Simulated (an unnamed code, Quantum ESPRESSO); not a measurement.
## Quantum ESPRESSO and the unnamed code on the carriers of KF (Carobbiite)

Wanted: the same band-edge quantities of KF (Carobbiite) from two programs at one cell.

Program: Quantum ESPRESSO 7.5 and the unnamed code. Level of theory: DFT PBE, scalar-relativistic, plane waves, PseudoDojo stringent norm-conserving pseudopotentials, in the first sound run; inputs show where later runs differ. Results are calculated unless marked as measured.

## (1) The starting structure

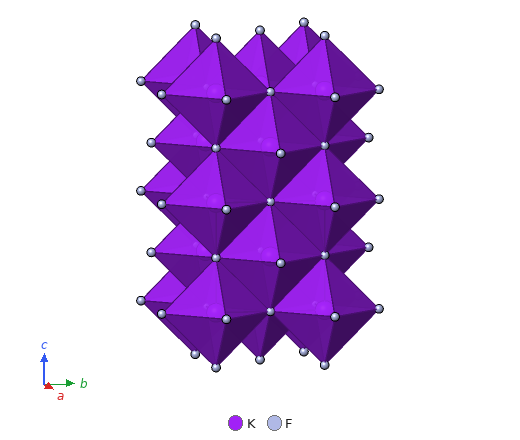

Start, viewed slightly off an axis; potassium purple, fluorine light blue. 1×1×2 cells are drawn. This picture shows the conventional cell, with its axes. Some periodic images of atoms are drawn too.

## (2) Ground state, Quantum ESPRESSO

The self-consistent density of the unstrained cell, on which its band runs build.

File scf.in:

```
&control
   calculation = 'scf'
   prefix = 'x'
   outdir = './tmp'
   pseudo_dir = './pseudo'
   tprnfor = .true.
   tstress = .true.
/
&system
   ibrav = 0
   nat = 2
   ntyp = 2
   ecutwfc = 84.0
   occupations = 'fixed'
   nbnd = 10
/
&electrons
   conv_thr = 1.0d-12
   mixing_beta = 0.7
   electron_maxstep = 100
/
ATOMIC_SPECIES
 K      39.0983  K.upf
 F      18.9984  F.upf
CELL_PARAMETERS angstrom
     0.000000000    2.707274737    2.707274737
     2.707274737    0.000000000    2.707274737
     2.707274737    2.707274737    0.000000000
ATOMIC_POSITIONS crystal
 K      0.000000000   0.000000000   0.000000000
 F      0.500000000   0.500000000   0.500000000
K_POINTS automatic
 6 6 6 0 0 0
```

On the command line:

```bash
> OMP_NUM_THREADS=1 mpirun -n 4 pw.x -nk 4 -in scf.in > scf.out
```

Log:

```text
Program PWSCF v.7.5

     This program is part of the open-source Quantum ESPRESSO suite
     for quantum simulation of materials; please cite
         "P. Giannozzi et al., J. Phys.:Condens. Matter 21 395502 (2009);
         "P. Giannozzi et al., J. Phys.:Condens. Matter 29 465901 (2017);
         "P. Giannozzi et al., J. Chem. Phys. 152 154105 (2020);
     in publications or presentations arising from this work. More details at

     Message from routine setup:
     using ibrav=0 with symmetry is DISCOURAGED, use correct ibrav instead

     G-vector sticks info
     --------------------
     sticks:   dense  smooth     PW     G-vecs:    dense   smooth      PW
     Sum        1213    1213    361                27941    27941    4477

     Using Slab Decomposition

     bravais-lattice index     =            0
     lattice parameter (alat)  =       7.2351  a.u.
     unit-cell volume          =     267.8080 (a.u.)^3
     number of atoms/cell      =            2
     number of atomic types    =            2
     number of electrons       =        16.00
     number of Kohn-Sham states=           10
     kinetic-energy cutoff     =      84.0000  Ry
     charge density cutoff     =     336.0000  Ry
     scf convergence threshold =      1.0E-12
     mixing beta               =       0.7000
     number of iterations used =            8  plain     mixing
     Exchange-correlation= PBE
                           (   1   4   3   4   0   0   0)

     celldm(1)=   7.235128  celldm(2)=   0.000000  celldm(3)=   0.000000
     celldm(4)=   0.000000  celldm(5)=   0.000000  celldm(6)=   0.000000

     crystal axes: (cart. coord. in units of alat)
               a(1) = (   0.000000   0.707107   0.707107 )
               a(2) = (   0.707107   0.000000   0.707107 )
               a(3) = (   0.707107   0.707107   0.000000 )

     reciprocal axes: (cart. coord. in units 2 pi/alat)
               b(1) = ( -0.707107  0.707107  0.707107 )
               b(2) = (  0.707107 -0.707107  0.707107 )
               b(3) = (  0.707107  0.707107 -0.707107 )

     PseudoPot. # 1 for K  read from file:
     ./pseudo/K.upf
     Pseudo is Norm-conserving + core correction, Zval =  9.0
     Using radial grid of 2222 points,  6 beta functions with:
                l(1) =   0
                l(2) =   0
                l(3) =   1
                l(4) =   1
                l(5) =   2
                l(6) =   2

     PseudoPot. # 2 for F  read from file:
     ./pseudo/F.upf
     Pseudo is Norm-conserving + core correction, Zval =  7.0
     Using radial grid of  832 points,  5 beta functions with:
                l(1) =   0
                l(2) =   0
                l(3) =   1
                l(4) =   1
                l(5) =   2

     atomic species   valence    mass     pseudopotential
     K                 9.00    39.09830     K ( 1.00)
     F                 7.00    18.99840     F ( 1.00)

     48 Sym. Ops., with inversion, found

   Cartesian axes

     site n.     atom                  positions (alat units)
         1        K      tau(   1) = (   0.0000000   0.0000000   0.0000000  )
         2        F      tau(   2) = (   0.7071068   0.7071068   0.7071068  )

     number of k points=    16
                       cart. coord. in units 2pi/alat
        k(    1) = (   0.0000000   0.0000000   0.0000000), wk =   0.0092593
        k(    2) = (   0.1178511   0.1178511  -0.1178511), wk =   0.0740741
        k(    3) = (   0.2357023   0.2357023  -0.2357023), wk =   0.0740741
        k(    4) = (  -0.3535534  -0.3535534   0.3535534), wk =   0.0370370
        k(    5) = (   0.2357023   0.0000000  -0.0000000), wk =   0.0555556
        k(    6) = (   0.3535534   0.1178511  -0.1178511), wk =   0.2222222
        k(    7) = (  -0.2357023  -0.4714045   0.4714045), wk =   0.2222222
        k(    8) = (  -0.1178511  -0.3535534   0.3535534), wk =   0.2222222
        k(    9) = (   0.0000000  -0.2357023   0.2357023), wk =   0.1111111
        k(   10) = (   0.4714045   0.0000000  -0.0000000), wk =   0.0555556
        k(   11) = (  -0.1178511  -0.5892557   0.5892557), wk =   0.2222222
        k(   12) = (  -0.0000000  -0.4714045   0.4714045), wk =   0.1111111
        k(   13) = (  -0.7071068   0.0000000   0.0000000), wk =   0.0277778
        k(   14) = (  -0.2357023  -0.4714045   0.7071068), wk =   0.2222222
        k(   15) = (  -0.1178511  -0.3535534   0.5892557), wk =   0.2222222
        k(   16) = (  -0.7071068   0.2357023   0.0000000), wk =   0.1111111

     Dense  grid:    27941 G-vectors     FFT dimensions: (  45,  45,  45)

     Initial potential from superposition of free atoms

     starting charge      15.9808, renormalised to      16.0000
     Starting wfcs are    9 randomized atomic wfcs +    1 random wfcs

     per-process dynamical memory:    23.1 Mb

     Self-consistent Calculation

     iteration #  1     ecut=    84.00 Ry     beta= 0.70
     Davidson diagonalization with overlap
     ethr =  1.00E-02,  avg # of iterations =  5.9

     total energy              =    -109.51990084 Ry
     estimated scf accuracy    <       0.28115132 Ry

     iteration #  2     ecut=    84.00 Ry     beta= 0.70
     Davidson diagonalization with overlap
     ethr =  1.76E-03,  avg # of iterations =  2.9

     total energy              =    -109.57312388 Ry
     estimated scf accuracy    <       0.34821143 Ry

     iteration #  3     ecut=    84.00 Ry     beta= 0.70
     Davidson diagonalization with overlap
     ethr =  1.76E-03,  avg # of iterations =  2.0

     total energy              =    -109.64866437 Ry
     estimated scf accuracy    <       0.00248670 Ry

     iteration #  4     ecut=    84.00 Ry     beta= 0.70
     Davidson diagonalization with overlap
     ethr =  1.55E-05,  avg # of iterations =  5.6

     total energy              =    -109.64944359 Ry
     estimated scf accuracy    <       0.00022162 Ry

     iteration #  5     ecut=    84.00 Ry     beta= 0.70
     Davidson diagonalization with overlap
     ethr =  1.39E-06,  avg # of iterations =  4.2

     total energy              =    -109.64946306 Ry
     estimated scf accuracy    <       0.00001658 Ry

     iteration #  6     ecut=    84.00 Ry     beta= 0.70
     Davidson diagonalization with overlap
     ethr =  1.04E-07,  avg # of iterations =  2.9

     total energy              =    -109.64947000 Ry
     estimated scf accuracy    <       0.00000288 Ry

     iteration #  7     ecut=    84.00 Ry     beta= 0.70
     Davidson diagonalization with overlap
     ethr =  1.80E-08,  avg # of iterations =  2.0

     total energy              =    -109.64947050 Ry
     estimated scf accuracy    <       0.00000008 Ry

     iteration #  8     ecut=    84.00 Ry     beta= 0.70
     Davidson diagonalization with overlap
     ethr =  4.91E-10,  avg # of iterations =  2.9

     total energy              =    -109.64947052 Ry
     estimated scf accuracy    <       0.00000001 Ry

     iteration #  9     ecut=    84.00 Ry     beta= 0.70
     Davidson diagonalization with overlap
     ethr =  7.89E-11,  avg # of iterations =  2.6

     total energy              =    -109.64947052 Ry
     estimated scf accuracy    <          1.8E-10 Ry

     iteration # 10     ecut=    84.00 Ry     beta= 0.70
     Davidson diagonalization with overlap
     ethr =  1.16E-12,  avg # of iterations =  4.6

     total energy              =    -109.64947052 Ry
     estimated scf accuracy    <          3.2E-11 Ry

     iteration # 11     ecut=    84.00 Ry     beta= 0.70
     Davidson diagonalization with overlap
     ethr =  2.02E-13,  avg # of iterations =  2.0

     End of self-consistent calculation

          k = 0.0000 0.0000 0.0000 (  3479 PWs)   bands (ev):

   -24.9606 -17.3097  -8.2374  -8.2374  -8.2374   1.2685   1.2685   1.2685
     7.2625  11.8475

          k = 0.1179 0.1179-0.1179 (  3509 PWs)   bands (ev):

   -24.9413 -17.3267  -8.3012  -8.2461  -8.2461   1.0512   1.1876   1.1876
     7.9786  11.4698

          k = 0.2357 0.2357-0.2357 (  3488 PWs)   bands (ev):

   -24.9022 -17.3612  -8.4269  -8.2633  -8.2633   0.6857   1.0306   1.0306
     9.5125  11.2031

          k =-0.3536-0.3536 0.3536 (  3498 PWs)   bands (ev):

   -24.8824 -17.3787  -8.4889  -8.2717  -8.2717   0.5259   0.9543   0.9543
    10.1874  11.6013

          k = 0.2357 0.0000-0.0000 (  3495 PWs)   bands (ev):

   -24.9353 -17.3273  -8.2836  -8.2836  -8.2814   0.9377   1.2393   1.2393
     8.1526  11.0152

          k = 0.3536 0.1179-0.1179 (  3494 PWs)   bands (ev):

   -24.9038 -17.3458  -8.4134  -8.3156  -8.3100   0.7751   1.1102   1.1522
     9.3703  10.6360

          k =-0.2357-0.4714 0.4714 (  3497 PWs)   bands (ev):

   -24.8781 -17.3637  -8.5079  -8.3554  -8.3103   0.6855   0.9889   1.0180
    10.3401  11.1639

          k =-0.1179-0.3536 0.3536 (  3486 PWs)   bands (ev):

   -24.8841 -17.3630  -8.4737  -8.3724  -8.2730   0.6605   0.9687   1.0802
    10.1773  11.1289

          k = 0.0000-0.2357 0.2357 (  3475 PWs)   bands (ev):

   -24.9158 -17.3445  -8.3507  -8.3378  -8.2408   0.8148   1.0514   1.1999
     8.9240  11.0662

          k = 0.4714 0.0000-0.0000 (  3463 PWs)   bands (ev):

   -24.8874 -17.3322  -8.5301  -8.3764  -8.3764   0.8549   1.2085   1.2085
     9.8933   9.9924

          k =-0.1179-0.5893 0.5893 (  3473 PWs)   bands (ev):

   -24.8692 -17.3337  -8.6369  -8.4206  -8.3858   0.9652   1.0928   1.1435
     9.9014  11.1650

          k =-0.0000-0.4714 0.4714 (  3498 PWs)   bands (ev):

   -24.8676 -17.3490  -8.5839  -8.4463  -8.3347   0.8217   1.0254   1.0827
    10.4436  11.4303

          k =-0.7071 0.0000 0.0000 (  3490 PWs)   bands (ev):

   -24.8648 -17.3187  -8.7268  -8.4228  -8.4228   1.0428   1.2054   1.2054
     9.4626  11.3758

          k =-0.2357-0.4714 0.7071 (  3470 PWs)   bands (ev):

   -24.8797 -17.3480  -8.4999  -8.4460  -8.3108   0.7970   1.0192   1.1530
    10.4340  10.4716

          k =-0.1179-0.3536 0.5893 (  3478 PWs)   bands (ev):

   -24.8676 -17.3490  -8.5486  -8.5028  -8.3135   0.8212   1.0470   1.0615
    10.7009  11.0225

          k =-0.7071 0.2357 0.0000 (  3450 PWs)   bands (ev):

   -24.8632 -17.3339  -8.6520  -8.5000  -8.3453   0.9717   1.0643   1.1434
    10.1520  11.6989

     highest occupied, lowest unoccupied level (ev):     1.2685    7.2625

!    total energy              =    -109.64947052 Ry
     estimated scf accuracy    <          5.4E-13 Ry

     The total energy is the sum of the following terms:
     one-electron contribution =     -42.87531709 Ry
     hartree contribution      =      28.89481448 Ry
     xc contribution           =     -23.99800472 Ry
     ewald contribution        =     -71.67096320 Ry

     convergence has been achieved in  11 iterations

     Forces acting on atoms (cartesian axes, Ry/au):

     atom    1 type  1   force =    -0.00000000    0.00000000    0.00000000
     atom    2 type  2   force =    -0.00000000   -0.00000000    0.00000000

     Total force =     0.000000     Total SCF correction =     0.000000

     Computing stress (Cartesian axis) and pressure

          total   stress  (Ry/bohr**3)                   (kbar)     P=        0.18
   0.00000120   0.00000000   0.00000000            0.18        0.00        0.00
   0.00000000   0.00000120   0.00000000            0.00        0.18        0.00
   0.00000000   0.00000000   0.00000120            0.00        0.00        0.18

     Writing all to output data dir ./tmp/x.save/ :
     XML data file, charge density, pseudopotentials, collected wavefunctions

   JOB DONE.
```

Run time: 4.9 s. Hardware: 4 MPI ranks of Arm Neoverse V1, shared host; peak memory 0.08 GiB; 19 s of CPU time.

This step gave:

| Property | Result |
| --- | --- |
| free energy | -1491.8570 eV |
| energy per atom | -745.9285 eV |
| volume per atom | 19.84 Å³ |
| pressure | 0.018 GPa |
| gap on the ground-state mesh | 5.994 eV |

At this level the gap is 5.99 eV on the k-mesh of the self-consistent run, which can miss the band edges.

## (3) Bands over the whole zone, Quantum ESPRESSO

A mesh of 22×22×22 points at fixed density shows where the extrema lie and feeds the interpolation.

File nscf.in:

```
&control
  verbosity = 'high'
   calculation = 'nscf'
   prefix = 'x'
   outdir = './tmp'
   pseudo_dir = './pseudo'
/
&system
  nbnd = 16
   ibrav = 0
   nat = 2
   ntyp = 2
   ecutwfc = 84.0
   occupations = 'fixed'
/
&electrons
  diago_full_acc = .true.
  diago_thr_init = 1.0d-9
   conv_thr = 1.0d-12
   mixing_beta = 0.7
   electron_maxstep = 100
/
ATOMIC_SPECIES
 K      39.0983  K.upf
 F      18.9984  F.upf
CELL_PARAMETERS angstrom
     0.000000000    2.707274737    2.707274737
     2.707274737    0.000000000    2.707274737
     2.707274737    2.707274737    0.000000000
ATOMIC_POSITIONS crystal
 K      0.000000000   0.000000000   0.000000000
 F      0.500000000   0.500000000   0.500000000
K_POINTS automatic
 22 22 22 0 0 0
```

On the command line:

```bash
> OMP_NUM_THREADS=1 mpirun -n 4 pw.x -nk 4 -in nscf.in > nscf.out
```

Log:

```text
[banner, memory and clock lines left out]
Program PWSCF v.7.5

     Atomic positions and unit cell read from directory:
     ./tmp/x.save/

     Message from routine setup:
     using ibrav=0 with symmetry is DISCOURAGED, use correct ibrav instead

     G-vector sticks info

     bravais-lattice index     =            0
     lattice parameter (alat)  =       7.2351  a.u.
     unit-cell volume          =     267.8080 (a.u.)^3
     number of atoms/cell      =            2
     number of atomic types    =            2
     number of electrons       =        16.00
     number of Kohn-Sham states=           16
     kinetic-energy cutoff     =      84.0000  Ry
     charge density cutoff     =     336.0000  Ry
     Exchange-correlation= PBE
                           (   1   4   3   4   0   0   0)

     celldm(1)=   7.235128  celldm(2)=   0.000000  celldm(3)=   0.000000
     celldm(4)=   0.000000  celldm(5)=   0.000000  celldm(6)=   0.000000

     crystal axes: (cart. coord. in units of alat)
               a(1) = (   0.000000   0.707107   0.707107 )
               a(2) = (   0.707107   0.000000   0.707107 )
               a(3) = (   0.707107   0.707107   0.000000 )

     reciprocal axes: (cart. coord. in units 2 pi/alat)
               b(1) = ( -0.707107  0.707107  0.707107 )
               b(2) = (  0.707107 -0.707107  0.707107 )
               b(3) = (  0.707107  0.707107 -0.707107 )

     PseudoPot. # 1 for K  read from file:
     ./pseudo/K.upf
     Pseudo is Norm-conserving + core correction, Zval =  9.0
     Using radial grid of 2222 points,  6 beta functions with:
                l(1) =   0
                l(2) =   0
                l(3) =   1
                l(4) =   1
                l(5) =   2
                l(6) =   2

     PseudoPot. # 2 for F  read from file:
     ./pseudo/F.upf
     Pseudo is Norm-conserving + core correction, Zval =  7.0
     Using radial grid of  832 points,  5 beta functions with:
                l(1) =   0
                l(2) =   0
                l(3) =   1
                l(4) =   1
                l(5) =   2

     atomic species   valence    mass     pseudopotential
     K                 9.00    39.09830     K ( 1.00)
     F                 7.00    18.99840     F ( 1.00)

     48 Sym. Ops., with inversion, found

   Cartesian axes

     site n.     atom                  positions (alat units)
         1        K      tau(   1) = (   0.0000000   0.0000000   0.0000000  )
         2        F      tau(   2) = (   0.7071068   0.7071068   0.7071068  )

   Crystallographic axes

     site n.     atom                  positions (cryst. coord.)
         1        K      tau(   1) = (  0.0000000  0.0000000  0.0000000  )
         2        F      tau(   2) = (  0.5000000  0.5000000  0.5000000  )

     number of k points=   328
                       cart. coord. in units 2pi/alat
        k(    1) = (   0.0000000   0.0000000   0.0000000), wk =   0.0001878
        k(    2) = (   0.0321412   0.0321412  -0.0321412), wk =   0.0015026
        k(    3) = (   0.0642824   0.0642824  -0.0642824), wk =   0.0015026
        k(    4) = (   0.0964237   0.0964237  -0.0964237), wk =   0.0015026
        k(    5) = (   0.1285649   0.1285649  -0.1285649), wk =   0.0015026
        k(    6) = (   0.1607061   0.1607061  -0.1607061), wk =   0.0015026
        [...]

                       cryst. coord.
        k(    1) = (   0.0000000   0.0000000   0.0000000), wk =   0.0001878
        k(    2) = (   0.0000000   0.0000000   0.0454545), wk =   0.0015026
        k(    3) = (   0.0000000   0.0000000   0.0909091), wk =   0.0015026
        k(    4) = (   0.0000000   0.0000000   0.1363636), wk =   0.0015026
        k(    5) = (   0.0000000   0.0000000   0.1818182), wk =   0.0015026
        k(    6) = (  -0.0000000  -0.0000000   0.2272727), wk =   0.0015026
        [...]

     Dense  grid:    27941 G-vectors     FFT dimensions: (  45,  45,  45)

     Dynamical RAM for                 wfc:       0.85 MB

     Dynamical RAM for     wfc (w. buffer):       0.85 MB

     Dynamical RAM for           str. fact:       0.85 MB

     Dynamical RAM for           local pot:       0.00 MB

     Dynamical RAM for          nlocal pot:       1.65 MB

     Dynamical RAM for                qrad:       2.94 MB

     Dynamical RAM for          rho,v,vnew:       3.36 MB

     Dynamical RAM for           G-vectors:       1.81 MB

     Dynamical RAM for          h,s,v(r/c):       0.05 MB

     Dynamical RAM for          <psi|beta>:       0.01 MB

     Dynamical RAM for                 psi:       1.70 MB

     Dynamical RAM for                hpsi:       1.70 MB

     Dynamical RAM for      wfcinit/wfcrot:       1.71 MB

     The potential is recalculated from file :
     ./tmp/x.save/charge-density

     Starting wfcs are    9 randomized atomic wfcs +    7 random wfcs

     Band Structure Calculation
     Davidson diagonalization with overlap

     Computing kpt #:     1  of    82 on this pool

     Computing kpt #:     2  of    82 on this pool

     Computing kpt #:     3  of    82 on this pool

     Computing kpt #:     4  of    82 on this pool

     Computing kpt #:     5  of    82 on this pool

     Computing kpt #:     6  of    82 on this pool

     Computing kpt #:     7  of    82 on this pool

     Computing kpt #:     8  of    82 on this pool

     Computing kpt #:     9  of    82 on this pool

     Computing kpt #:    10  of    82 on this pool

     Computing kpt #:    11  of    82 on this pool

     Computing kpt #:    12  of    82 on this pool

     Computing kpt #:    13  of    82 on this pool

     Computing kpt #:    14  of    82 on this pool

     Computing kpt #:    15  of    82 on this pool

     Computing kpt #:    16  of    82 on this pool

[...]
Computing kpt #:    75  of    82 on this pool

     Computing kpt #:    76  of    82 on this pool

     Computing kpt #:    77  of    82 on this pool

     Computing kpt #:    78  of    82 on this pool

     Computing kpt #:    79  of    82 on this pool

     Computing kpt #:    80  of    82 on this pool

     Computing kpt #:    81  of    82 on this pool

     Computing kpt #:    82  of    82 on this pool

     ethr =  1.00E-09,  avg # of iterations = 33.1

     End of band structure calculation

          k = 0.0000 0.0000 0.0000 (  3479 PWs)   bands (ev):

   -24.9606 -17.3097  -8.2374  -8.2374  -8.2374   1.2685   1.2685   1.2685
     7.2625  11.8475  11.8475  11.8475  13.4248  13.4248  17.9082  24.9609

          k = 0.0321 0.0321-0.0321 (  3491 PWs)   bands (ev):

   -24.9590 -17.3111  -8.2426  -8.2381  -8.2381   1.2497   1.2619   1.2619
     7.3199  11.8094  11.8745  11.8745  13.4415  13.4415  18.0083  24.5353

          k = 0.0643 0.0643-0.0643 (  3491 PWs)   bands (ev):

   -24.9545 -17.3151  -8.2577  -8.2402  -8.2402   1.1961   1.2426   1.2426
     7.4876  11.7066  11.9537  11.9537  13.4918  13.4918  18.2884  23.8273

          k = 0.0964 0.0964-0.0964 (  3506 PWs)   bands (ev):

   -24.9473 -17.3214  -8.2815  -8.2434  -8.2434   1.1153   1.2125   1.2125
     7.7542  11.5674  12.0800  12.0800  13.5763  13.5763  18.6898  23.0246

     [... levels at further points cut ...]
          k =-0.7071 0.3214-0.0000 (  3468 PWs)   bands (ev):

   -24.8627 -17.3386  -8.5980  -8.5547  -8.3213   0.9019   1.0865   1.1089
    10.6684  11.1027  12.2318  14.3459  15.1241  15.7775  16.6753  17.0832

     highest occupied, lowest unoccupied level (ev):     1.2685    7.2625

     XML data file, pseudopotentials, collected wavefunctions
```

Elapsed: 77 s, on 4 MPI ranks; peak memory 0.08 GiB.

Numbers from this step:

```
gap on the band mesh : 5.994 eV
```

[end of part 1 of 4]

[Launcher and loader lines and one remark on files are left out of these logs.]

[Logs are printed without paths, hosts, clocks, repeated set-up lines and the standing remarks that a program may print on its own settings, such as how far it seeks lower states.]

[Hosts, paths, dates, database ids (printed as entryN), source tags and the programs' standing remarks are cut or masked in the printed files.]
